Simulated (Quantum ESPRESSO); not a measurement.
# Angle-resolved view of the (110) face of CsCl-type AlRu (12-atom slab), part 4 of 4

Wanted: the bands by layer, the work function or ionisation potential, and valence spectra of the (110) face of CsCl-type AlRu (12-atom slab).

Quantum ESPRESSO 7.5; DFT, PBEsol, plane waves, ultrasoft GBRV pseudopotentials, scalar-relativistic.

So far, work function, upper face (eV): step 4 (planar potential and vacuum level) 4.80.

**5. Projected DOS and spectra (continued)**

Sums over each group's atoms; left-over states aren't shared out by site. Site centres, by row:

```csv
group,element,shell,occupied states,centre of occupied part (eV),centre up to the window's top (eV)
layer 1,Al,3s,0.6716,-5.249,-4.589
layer 1,Al,3p,1.473,-2.975,-1.612
layer 1,Ru,5s,0.4688,-4.495,-3.286
layer 1,Ru,5p,1.05,-3.473,-1.627
layer 1,Ru,4d,7.192,-1.816,-1.253
layer 2,Al,3s,0.5334,-6.253,-5.923
layer 2,Al,3p,1.512,-3.782,-3
layer 2,Ru,5s,0.463,-5.317,-4.378
layer 2,Ru,5p,1.254,-4.135,-2.89
layer 2,Ru,4d,7.185,-2.217,-1.572
layer 3,Al,3s,0.5279,-6.266,-5.876
layer 3,Al,3p,1.501,-3.756,-2.878
layer 3,Ru,5s,0.4626,-5.2,-4.237
layer 3,Ru,5p,1.241,-4.054,-2.838
layer 3,Ru,4d,7.183,-2.171,-1.507
middle,Al,3s,0.5279,-6.266,-5.876
middle,Al,3p,1.501,-3.756,-2.878
middle,Ru,5s,0.4626,-5.2,-4.237
middle,Ru,5p,1.241,-4.054,-2.838
middle,Ru,4d,7.183,-2.171,-1.507
other layers,Al,3s,1.205,-5.694,-5.161
other layers,Al,3p,2.986,-3.384,-2.242
other layers,Ru,5s,0.9317,-4.904,-3.803
other layers,Ru,5p,2.303,-3.833,-2.238
other layers,Ru,4d,14.38,-2.016,-1.411
```

Window up to 3.0 eV. Shell moments, by row:

```csv
element,shell,occupied states an atom,centre of occupied part (eV),rms width of occupied part (eV),centre up to the window's top (eV),rms width up to the window's top (eV)
Al,3s,0.5777,-5.868,1.703,-5.375,2.551
Al,3p,1.495,-3.508,1.971,-2.442,2.8
Ru,5s,0.4648,-5.002,2.61,-3.943,3.44
Ru,5p,1.181,-3.911,2.455,-2.432,3.235
Ru,4d,7.187,-2.068,1.507,-1.443,1.951
```

Shapes are the site's partial DOS without matrix elements, which overweights lines from ligand s bands. Emission peaks, by row:

```csv
line,energy (eV),height (%)
Al K-beta,-3.599,100
Al K-beta,-1.649,66.62
"Al K-beta, E along x",-3.599,109.8
"Al K-beta, E along x",-1.749,62.06
"Al K-beta, E along y",-3.649,102.9
"Al K-beta, E along y",-1.449,68.94
"Al K-beta, E along z",-3.599,87.72
"Al K-beta, E along z",-2.449,78.23
"Al L2,3",-5.799,100
"Al L2,3",-3.849,15.04
"Al L2,3",-2.099,10.22
Ru L-beta2,-1.249,100
```

The spectra weight each projected shell by its atomic cross section (Dirac–Hartree–Slater) and angular factor, for linear light with the analyser at 10° from the polarisation. Broadening, on top of any smearing of the DOS itself: a Gaussian of 0.15 eV and a Lorentzian of 0.05 eV plus 0.05 times the binding energy (full widths), Fermi edge at 20 K. Each atom is damped by exp[−depth/(λ cos θ)], θ = 30° from the normal, λ from the universal curve. Curves are cut 10 eV under the photon energy, above any shell that the free atom's threshold puts out of reach, or at the lower edge of the window: 11.2 eV at 21.2 eV, 11.4 eV at 150 eV, 11.4 eV at 1486.7 eV, 11.4 eV at 2150 eV and 11.4 eV at 5950 eV. Dipole terms alone, which is rough above 3 keV; no background, satellites or final-state effects.

How the area divides among the shells (%):

```csv
shell,21.2 eV,150 eV,1486.7 eV,2150 eV,5950 eV
Al 3s,0.9,9.9,2.7,3.4,7.7
Al 3p,0.3,14.3,0.5,0.4,0.3
Ru 5s,0.1,2.5,1.5,2.4,10.4
Ru 5p,1.0,0.8,1.1,1.6,4.0
Ru 4d,97.8,72.4,94.1,92.1,77.6
```

At the Fermi level the DOS is 11.19 states/eV a cell, and on the broadened curves Ru 4d holds 83 % of the total there.

**6. Bands by layer**

The bands are solved at chosen points on the fixed potential, and their plane-wave coefficients give each state's share by layer.

bands.in reads:

```
&control
  calculation = 'bands'
  prefix = 'pes'
  outdir = './tmp'
  pseudo_dir = './pp'
  verbosity = 'high'
/
&system
  ibrav = 0
  nat = 12
  ntyp = 2
  ecutwfc = 40.0
  ecutrho = 200.0
  occupations = 'smearing'
  nbnd = 68
  smearing = 'fd'
  degauss = 0.00367
/
&electrons
  conv_thr = 7.2e-08
  mixing_beta = 0.3
  electron_maxstep = 120
  mixing_mode = 'local-TF'
  diago_full_acc = .true.
/
ATOMIC_SPECIES
Al 26.9815 al_pbesol_v1.uspp.F.UPF
Ru 101.0700 ru_pbesol_v1.2.uspp.F.UPF
CELL_PARAMETERS angstrom
 2.991600160 0.000000000 0.000000000
 0.000000000 4.230762830 0.000000000
 0.000000000 0.000000000 26.576906120
ATOMIC_POSITIONS crystal
Al 1.000000000 0.000000000 0.697113980
Ru 0.500000000 0.500000000 0.696257730
Al 1.000000000 0.500000000 0.618346020
Ru 0.500000000 0.000000000 0.618051630
Al 1.000000000 0.000000000 0.539797350
Ru 0.500000000 0.500000000 0.539797350
Al 1.000000000 0.500000000 0.460202650
Ru 0.500000000 0.000000000 0.460202650
Al 1.000000000 0.000000000 0.381653980
Ru 0.500000000 0.500000000 0.381948370
Al 1.000000000 0.500000000 0.302886020
Ru 0.500000000 0.000000000 0.303742270
K_POINTS crystal
36
 0.50000000 0.00000000 0.00000000 1
 0.45000000 0.00000000 0.00000000 1
 0.40000000 0.00000000 0.00000000 1
 0.35000000 0.00000000 0.00000000 1
 0.30000000 0.00000000 0.00000000 1
 0.25000000 0.00000000 0.00000000 1
 ! [... 28 more points ...]
 0.50000000 0.12500000 0.00000000 1
 0.50000000 0.06250000 0.00000000 1
```

Command:

```console
> OMP_NUM_THREADS=1 mpirun -n 4 pw.x -nk 4 -in bands.in > bands.out
```

Output:

```text
[banner, memory and clock lines left out]
Program PWSCF v.7.5 starts

          URL

     Atomic positions and unit cell read from directory:
     ./tmp/pes.save/

     Message from routine setup:
     using ibrav=0 with symmetry is DISCOURAGED, use correct ibrav instead

     G-vector sticks info

     bravais-lattice index     =            0
     lattice parameter (alat)  =       5.6533  a.u.
     unit-cell volume          =    2269.9864 (a.u.)^3
     number of atoms/cell      =           12
     number of atomic types    =            2
     number of electrons       =       114.00
     number of Kohn-Sham states=           68
     kinetic-energy cutoff     =      40.0000  Ry
     charge density cutoff     =     200.0000  Ry
     Exchange-correlation= SLA  PW   PSX  PSC
                           (   1   4  10   8   0   0   0)

     celldm(1)=   5.653305  celldm(2)=   0.000000  celldm(3)=   0.000000
     celldm(4)=   0.000000  celldm(5)=   0.000000  celldm(6)=   0.000000

     crystal axes: (cart. coord. in units of alat)
               a(1) = (   1.000000   0.000000   0.000000 )
               a(2) = (   0.000000   1.414214   0.000000 )
               a(3) = (   0.000000   0.000000   8.883843 )

     reciprocal axes: (cart. coord. in units 2 pi/alat)
               b(1) = (  1.000000  0.000000  0.000000 )
               b(2) = (  0.000000  0.707107  0.000000 )
               b(3) = (  0.000000  0.000000  0.112564 )

     PseudoPot. # 1 for Al read from file:
     ./pp/al_pbesol_v1.uspp.F.UPF
     Pseudo is Ultrasoft + core correction, Zval =  3.0
     Generated by new atomic code, or converted to UPF format
     Using radial grid of  893 points,  3 beta functions with:
                l(1) =   0
                l(2) =   1
                l(3) =   2
     Q(r) pseudized with  8 coefficients,  rinner =    0.900   0.900   0.900
                                                       0.900   0.900

     PseudoPot. # 2 for Ru read from file:
     ./pp/ru_pbesol_v1.2.uspp.F.UPF
     Pseudo is Ultrasoft + core correction, Zval = 16.0
     Generated by new atomic code, or converted to UPF format
     Using radial grid of  967 points,  6 beta functions with:
                l(1) =   0
                l(2) =   0
                l(3) =   1
                l(4) =   1
                l(5) =   2
                l(6) =   2
     Q(r) pseudized with  8 coefficients,  rinner =    1.300   1.300   1.300
                                                       1.300   1.300

     atomic species   valence    mass     pseudopotential
     Al                3.00    26.98150     Al( 1.00)
     Ru               16.00   101.07000     Ru( 1.00)

      8 Sym. Ops., with inversion, found ( 4 have fractional translation)

                                    s                        frac. trans.

      isym =  1     identity

 cryst.   s( 1) = (     1          0          0      )
                  (     0          1          0      )
                  (     0          0          1      )

 cart.    s( 1) = (  1.0000000  0.0000000  0.0000000 )
                  (  0.0000000  1.0000000  0.0000000 )
                  (  0.0000000  0.0000000  1.0000000 )

      isym =  2     180 deg rotation - cart. axis [0,0,1]

 cryst.   s( 2) = (    -1          0          0      )
                  (     0         -1          0      )
                  (     0          0          1      )

 cart.    s( 2) = ( -1.0000000  0.0000000  0.0000000 )
                  (  0.0000000 -1.0000000  0.0000000 )
                  (  0.0000000  0.0000000  1.0000000 )

      isym =  3     180 deg rotation - cart. axis [0,1,0]

 cryst.   s( 3) = (    -1          0          0      )    f =(  0.0000000 )
                  (     0          1          0      )       ( -0.5000000 )
                  (     0          0         -1      )       ( -0.0000000 )

 cart.    s( 3) = ( -1.0000000  0.0000000  0.0000000 )    f =(  0.0000000 )
                  (  0.0000000  1.0000000  0.0000000 )       ( -0.7071070 )
                  (  0.0000000  0.0000000 -1.0000000 )       ( -0.0000000 )

      isym =  4     180 deg rotation - cart. axis [1,0,0]

 cryst.   s( 4) = (     1          0          0      )    f =(  0.0000000 )
                  (     0         -1          0      )       (  0.5000000 )
                  (     0          0         -1      )       ( -0.0000000 )

 cart.    s( 4) = (  1.0000000  0.0000000  0.0000000 )    f =(  0.0000000 )
                  (  0.0000000 -1.0000000  0.0000000 )       (  0.7071070 )
                  (  0.0000000  0.0000000 -1.0000000 )       ( -0.0000000 )

      isym =  5     inversion

 cryst.   s( 5) = (    -1          0          0      )    f =(  0.0000000 )
                  (     0         -1          0      )       (  0.5000000 )
                  (     0          0         -1      )       ( -0.0000000 )

 cart.    s( 5) = ( -1.0000000  0.0000000  0.0000000 )    f =(  0.0000000 )
                  (  0.0000000 -1.0000000  0.0000000 )       (  0.7071070 )
                  (  0.0000000  0.0000000 -1.0000000 )       ( -0.0000000 )

      isym =  6     inv. 180 deg rotation - cart. axis [0,0,1]

 cryst.   s( 6) = (     1          0          0      )    f =(  0.0000000 )
                  (     0          1          0      )       ( -0.5000000 )
                  (     0          0         -1      )       ( -0.0000000 )

[...]
11        Al     tau(  11) = (  1.0000000  0.5000000  0.3028860  )
        12        Ru     tau(  12) = (  0.5000000  0.0000000  0.3037423  )

     number of k points=    36  Fermi-Dirac smearing, width (Ry)=  0.0037
                       cart. coord. in units 2pi/alat
        k(    1) = (   0.5000000   0.0000000   0.0000000), wk =   0.0555556
        k(    2) = (   0.4500000   0.0000000   0.0000000), wk =   0.0555556
        k(    3) = (   0.4000000   0.0000000   0.0000000), wk =   0.0555556
        k(    4) = (   0.3500000   0.0000000   0.0000000), wk =   0.0555556
        k(    5) = (   0.3000000   0.0000000   0.0000000), wk =   0.0555556
        k(    6) = (   0.2500000   0.0000000   0.0000000), wk =   0.0555556
        k(    7) = (   0.2000000   0.0000000   0.0000000), wk =   0.0555556
        k(    8) = (   0.1500000   0.0000000   0.0000000), wk =   0.0555556
        k(    9) = (   0.1000000   0.0000000   0.0000000), wk =   0.0555556
        k(   10) = (   0.0500000   0.0000000   0.0000000), wk =   0.0555556
[...]
cryst. coord.
[...]
k(   32) = (   0.5000000   0.3125000   0.0000000), wk =   0.0555556
        k(   33) = (   0.5000000   0.2500000   0.0000000), wk =   0.0555556
        k(   34) = (   0.5000000   0.1875000   0.0000000), wk =   0.0555556
        k(   35) = (   0.5000000   0.1250000   0.0000000), wk =   0.0555556
        k(   36) = (   0.5000000   0.0625000   0.0000000), wk =   0.0555556

     Dense  grid:   108241 G-vectors     FFT dimensions: (  25,  36, 240)

     Smooth grid:    77573 G-vectors     FFT dimensions: (  24,  36, 216)

     Dynamical RAM for                 wfc:      10.06 MB

     Dynamical RAM for     wfc (w. buffer):      10.06 MB

     Dynamical RAM for           str. fact:       3.30 MB

     Dynamical RAM for           local pot:       0.00 MB

     Dynamical RAM for          nlocal pot:      23.97 MB

     Dynamical RAM for                qrad:       2.27 MB

     Dynamical RAM for          rho,v,vnew:       9.90 MB

     Dynamical RAM for           G-vectors:       6.79 MB

     Dynamical RAM for          h,s,v(r/c):       0.85 MB

     Dynamical RAM for          <psi|beta>:       0.17 MB

     Dynamical RAM for                 psi:      20.13 MB

     Dynamical RAM for                hpsi:      20.13 MB

     Dynamical RAM for                spsi:      20.13 MB

     Dynamical RAM for      wfcinit/wfcrot:      20.23 MB

     Dynamical RAM for           addusdens:      80.52 MB

     The potential is recalculated from file :
     ./tmp/pes.save/charge-density

     negative rho (up, down):  4.375E-01 0.000E+00
     Starting wfcs are  102 randomized atomic wfcs

     Band Structure Calculation
     Davidson diagonalization with overlap

     Computing kpt #:     1  of     9 on this pool

     Computing kpt #:     2  of     9 on this pool

     Computing kpt #:     3  of     9 on this pool

     Computing kpt #:     4  of     9 on this pool

     Computing kpt #:     5  of     9 on this pool

     Computing kpt #:     6  of     9 on this pool

     Computing kpt #:     7  of     9 on this pool

     Computing kpt #:     8  of     9 on this pool

     Computing kpt #:     9  of     9 on this pool

     ethr =  6.32E-11,  avg # of iterations = 34.8

     End of band structure calculation

          k = 0.5000 0.0000 0.0000 (  9660 PWs)   bands (ev):

   -66.5257 -66.5251 -66.4864 -66.4717 -66.3850 -66.3850 -36.7144 -36.7128
   -36.6641 -36.6560 -36.6500 -36.6403 -36.6345 -36.6262 -36.5971 -36.5971
   -36.5619 -36.5578 -36.4983 -36.4904 -36.4329 -36.4309 -36.3840 -36.3835
    -0.4524  -0.3554  -0.3363  -0.2123   0.0438   0.2095   0.3921   0.6474
     0.7011   0.9986   1.0669   1.2009   1.5482   1.6443   2.3418   2.5158
     2.8993   2.9651   2.9935   3.0292   3.5040   3.5987   4.0184   4.4704
     4.5016   4.6079   4.9018   5.1575   5.5052   5.5368   5.7683   6.0232
     6.4661   6.6256   7.2803   7.4932   7.5133   7.6647   7.9019   8.2478
     8.2490   8.7165   9.0054   9.5384

          k = 0.4500 0.0000 0.0000 (  9682 PWs)   bands (ev):

   -66.5261 -66.5255 -66.4868 -66.4720 -66.3854 -66.3854 -36.7094 -36.7078
   -36.6591 -36.6566 -36.6506 -36.6355 -36.6350 -36.6267 -36.5924 -36.5923
[...]
8.4746   8.6103   9.3528   9.5800

          k = 0.4000 0.0000 0.0000 (  9688 PWs)   bands (ev):

[...]
8.8018   8.8294   9.3415   9.4052

          k = 0.3500 0.0000 0.0000 (  9670 PWs)   bands (ev):

[...]
8.8185   9.0477   9.4480   9.9467

          k = 0.3000 0.0000 0.0000 (  9661 PWs)   bands (ev):

[...]
9.2650   9.3496   9.5496  10.1715

          k = 0.2500 0.0000 0.0000 (  9699 PWs)   bands (ev):

[...]
9.1435   9.9178   9.9336  10.0688

          k = 0.2000 0.0000 0.0000 (  9669 PWs)   bands (ev):

[...]
9.3539   9.8627  10.2884  10.3235

          k = 0.1500 0.0000 0.0000 (  9665 PWs)   bands (ev):

[...]
9.8431   9.9513  10.0139  10.1191

          k = 0.1000 0.0000 0.0000 (  9657 PWs)   bands (ev):

[...]
9.4232   9.8089   9.9523  10.4789

          k = 0.0500 0.0000 0.0000 (  9657 PWs)   bands (ev):

[...]
9.1365   9.6856   9.8459  10.2118

[...]
k = 0.5000 0.2210 0.0000 (  9706 PWs)   bands (ev):

[...]
7.4545   7.7466   9.2094   9.3065

          k = 0.5000 0.1768 0.0000 (  9690 PWs)   bands (ev):

[...]
7.6220   7.9433   9.1211   9.5358

          k = 0.5000 0.1326 0.0000 (  9690 PWs)   bands (ev):

[...]
8.0216   8.2858   8.8272   9.6587

          k = 0.5000 0.0884 0.0000 (  9686 PWs)   bands (ev):

[...]
8.3129   8.5924   8.7007   9.6845

          k = 0.5000 0.0442 0.0000 (  9666 PWs)   bands (ev):

[...]
-0.4120  -0.3744  -0.3488  -0.2372   0.0157   0.2464   0.3748   0.6320
     0.7319   1.0244   1.1011   1.2344   1.5862   1.6643   2.3444   2.5365
     2.9070   2.9106   3.0561   3.1711   3.5539   3.5562   3.9864   4.3094
     4.5986   4.6262   4.8713   5.1233   5.4693   5.5113   5.7732   5.9889
     6.4144   6.6442   7.2394   7.4881   7.4994   7.6406   7.8640   8.1987
     8.2991   8.6491   8.9550   9.6595

     XML data file, pseudopotentials, collected wavefunctions

                                        0.00s GPU  (     415 calls)
```

Wall time 1.9 min (4 MPI ranks of Arm Neoverse V1, shared host).

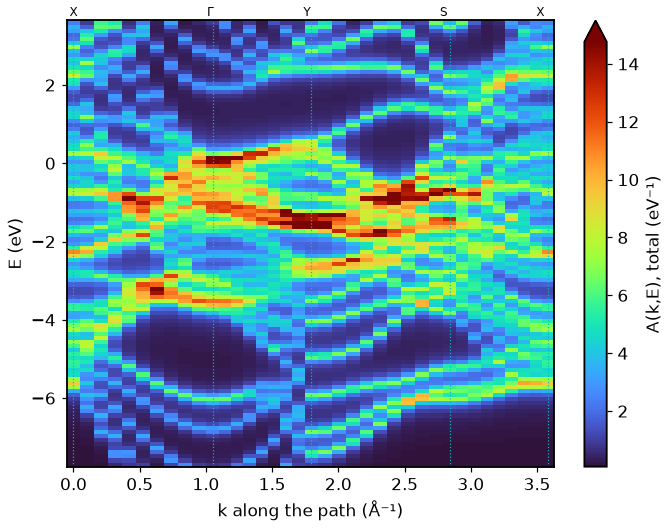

A(k,E), total over k along the path and E. Zero: Fermi level.

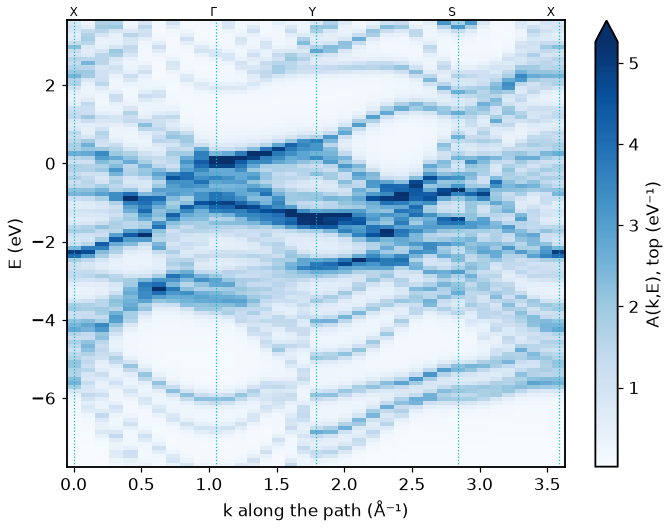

A(k,E), top over k along the path and E. Zero: Fermi level.

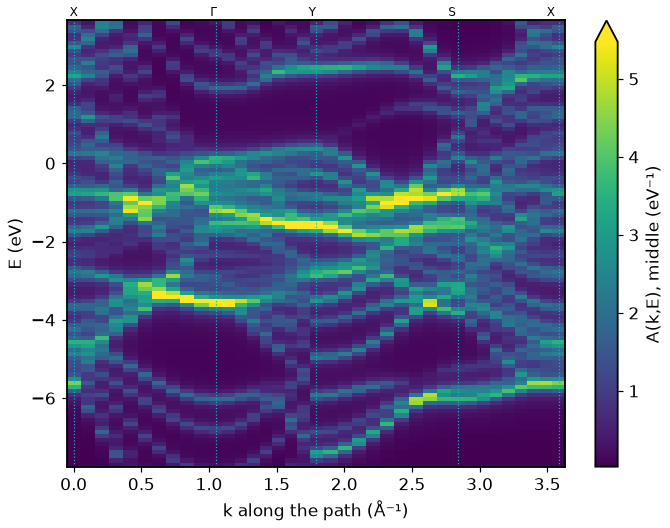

A(k,E), middle over k along the path and E. Zero: Fermi level.

Peaks of A(k,E) at the labelled points: for each region the eleven nearest the zero at most, each over 6 % of that point's highest, and the highest may be left out; weight and spread sum the levels within three half widths or 0.3 eV, so near peaks share levels. Peaks of the spectral function, the first 40 of 132 rows:

```csv
point,weight on,E (eV),A (1/eV),weight near the peak,rms spread of levels (eV)
X,total,-1.72,6.003,2,0.047
X,total,-1.26,4.132,1,0
X,total,-0.76,8.244,3,0.059
X,total,-0.36,4.698,2,0.128
X,total,-0.12,4.587,2,0.128
X,total,0.26,7.354,3,0.117
X,total,0.5,4.931,4,0.208
X,total,0.74,4.328,2,0.127
X,total,1.22,4.68,2,0.08
X,total,1.34,4.649,2,0.08
X,total,2.04,4.915,3,0.105
X,top,-1.7,1.84,0.592,0.047
X,top,-1.26,1.04,0.227,0
X,top,-0.76,2.514,0.903,0.059
X,top,-0.36,1.734,0.839,0.127
X,top,-0.12,1.968,0.839,0.127
X,top,0.26,2.614,1.1,0.121
X,top,0.5,1.866,1.45,0.206
X,top,0.74,1.523,0.746,0.127
X,top,1.22,1.403,0.581,0.08
X,top,1.34,1.364,0.581,0.08
X,top,2.02,1.691,0.959,0.11
X,middle,-2.34,1.097,0.334,0.058
X,middle,-1.74,2.36,0.816,0.047
X,middle,-1.26,2.052,0.546,0
X,middle,-0.76,3.216,1.194,0.058
X,middle,-0.38,1.246,0.734,0.187
X,middle,0.26,2.126,0.801,0.106
X,middle,0.48,1.203,1.1,0.213
X,middle,0.76,1.285,0.508,0.125
X,middle,1.22,1.875,0.839,0.08
X,middle,1.34,1.921,0.839,0.08
X,middle,2.24,3.183,1.435,0.125
Γ,total,-3.56,12.38,6,0.134
Γ,total,-3.04,8.172,4,0.166
Γ,total,-2.32,3.98,1,0
Γ,total,-1.56,8.47,3,0.095
Γ,total,-1.16,12.82,6,0.102
Γ,total,-1,12.33,8,0.159
Γ,total,-0.82,10.66,6,0.151
```

States with weight above 0.08 nearest the zero at Γ of the zone, within the window kept, -8.0 to 3.6 eV (levels that the program groups as degenerate share a row):

```csv
E (eV),"weight, total","weight, top","weight, middle"
-0.41,1.00,0.44,0.12
-0.41,1.00,0.28,0.45
-0.31,1.00,0.31,0.38
-0.04,1.00,0.46,0.09
-0.03,1.00,0.47,0.06
0.04,1.00,0.29,0.42
0.08,1.00,0.48,0.04
0.11,1.00,0.48,0.04
0.12,1.00,0.26,0.48
0.14,1.00,0.35,0.30
```

States with weight above 0.08 nearest the zero at Y of the zone, within the window kept, -8.0 to 3.6 eV (levels that the program groups as degenerate share a row):

```csv
E (eV),"weight, total","weight, top","weight, middle"
-1.61,2.00,0.21,1.59
-1.59,2.00,0.46,1.09
-1.55,2.00,0.90,0.20
-1.38,2.00,0.94,0.12
-1.31,2.00,0.85,0.30
-0.85,2.00,0.64,0.72
-0.26,2.00,0.58,0.83
0.14,2.00,0.86,0.29
0.37,2.00,0.62,0.76
0.55,2.00,0.98,0.04
```

States with weight above 0.08 nearest the zero at S of the zone, within the window kept, -8.0 to 3.6 eV (levels that the program groups as degenerate share a row):

```csv
E (eV),"weight, total","weight, top","weight, middle"
-1.66,2.00,0.50,0.99
-1.47,2.00,0.75,0.49
-1.45,2.00,0.71,0.59
-0.83,2.00,0.43,1.15
-0.70,2.00,0.76,0.49
-0.67,2.00,0.72,0.56
-0.34,2.00,0.90,0.19
0.16,2.00,0.66,0.67
0.67,2.00,0.72,0.57
1.29,2.00,0.78,0.45
```

**7. Summary of results**

| Quantity | Value |
| --- | --- |
| work function | 4.80 eV |
| Ru 4d centre of the filled part above −10 eV, from the plotted curve, layer 1 | -1.83 eV |
| Ru 4d centre of the filled part above −10 eV, from the plotted curve, layer 3 | -2.18 eV |
| Ru 4d centre of the filled part above −10 eV, from the plotted curve, middle | -2.18 eV |

**Reading.** The Fermi level of the (110) face of CsCl-type AlRu (12-atom slab) lies 4.80 eV below the vacuum. Only the strongest levels a point were stored, too few to count surface states. At 21.2 eV the valence spectrum has its highest listed peaks within 10.8 eV at 0.8 eV (Ru 4d), 2.9 eV (Ru 4d) and 3.3 eV (Ru 4d). At 1486.7 eV the valence spectrum has its highest listed peaks within 11 eV at 0.8 eV (Ru 4d), 2.9 eV (Ru 4d) and 3.4 eV (Ru 4d). The shell named is the one with most of the intensity, cross sections included, not always the one with most states there. In the main run, from 1486.7 eV towards hard X-rays the Ru 5s share grows by 9 points, as its cross section falls more slowly with photon energy than those of the shells it gains on. The slab's own atoms span 10.5 Å, so bulk bands appear as a few quantum-well levels, and states of the two faces can mix.

[Logs are printed without paths, hosts, clocks, repeated set-up lines and the standing remarks that a program may print on its own settings, such as how far it seeks lower states.]

[Hosts, paths, dates, database ids (printed as entryN), source tags and the programs' standing remarks are cut or masked in the printed files.]

[Maps of the electrostatic potential energy from the unnamed code leave out the sawtooth potential of an applied field or a dipole correction, so their vacuum need not be flat; work functions include it.]
